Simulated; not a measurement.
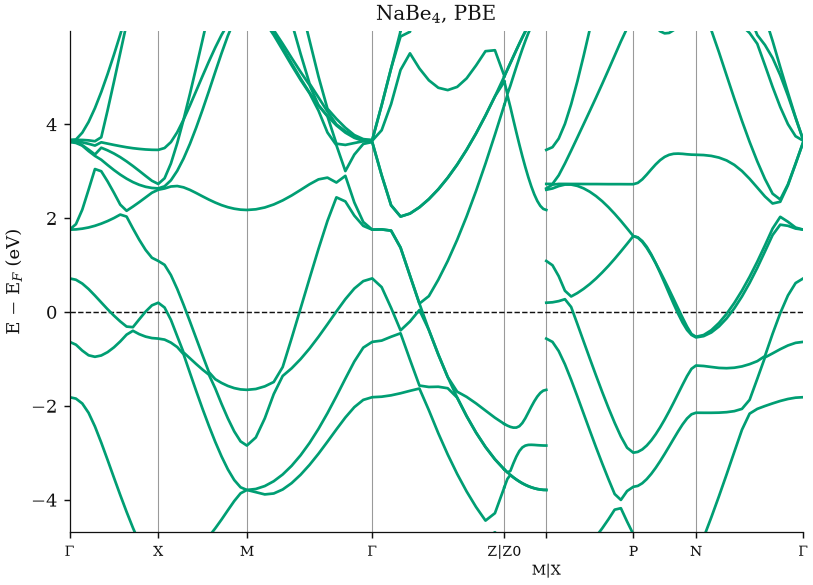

Band structure. Energies are counted from the Fermi level.

Question: What lattice type does the k path imply?

Answer: A body-centred tetragonal lattice: the path Γ–X–M–Γ–Z|Z0–M|X–P–N–Γ runs through the special points of its Brillouin zone.

Calculation on NaBe$_{4}$, space group I4/mmm (No. 139), 5 atoms in the cell.

Level of theory: DFT PBE, scalar-relativistic, plane waves, PAW, no spin polarisation, 12×12×12 k mesh, 420 eV cutoff, Gaussian smearing of 0.1 eV.

Question: Is there a gap at the Fermi level?

Answer: A metal: 3 bands cross the Fermi level along this path.

Question: Which levels at M lie nearest to the Fermi level?

Answer: At M the nearest levels lie 1.66 eV below and 2.17 eV above the Fermi level.

Question: On which lines of the path do bands cross the Fermi level?

Answer: Bands cross the Fermi level on Γ–X, X–M, M–Γ, Γ–Z, X–P, P–N and N–Γ, and not on Z0–M.

The structure is an invented one, so it need not be a known or stable phase.

Time and hardware: the PBE single point behind this (5 atoms in its input) took 99 s of wall time on one thread of Arm Neoverse V2, with a peak memory of 0.46 GiB. The host was shared, so the time is rough. The program was a development build.
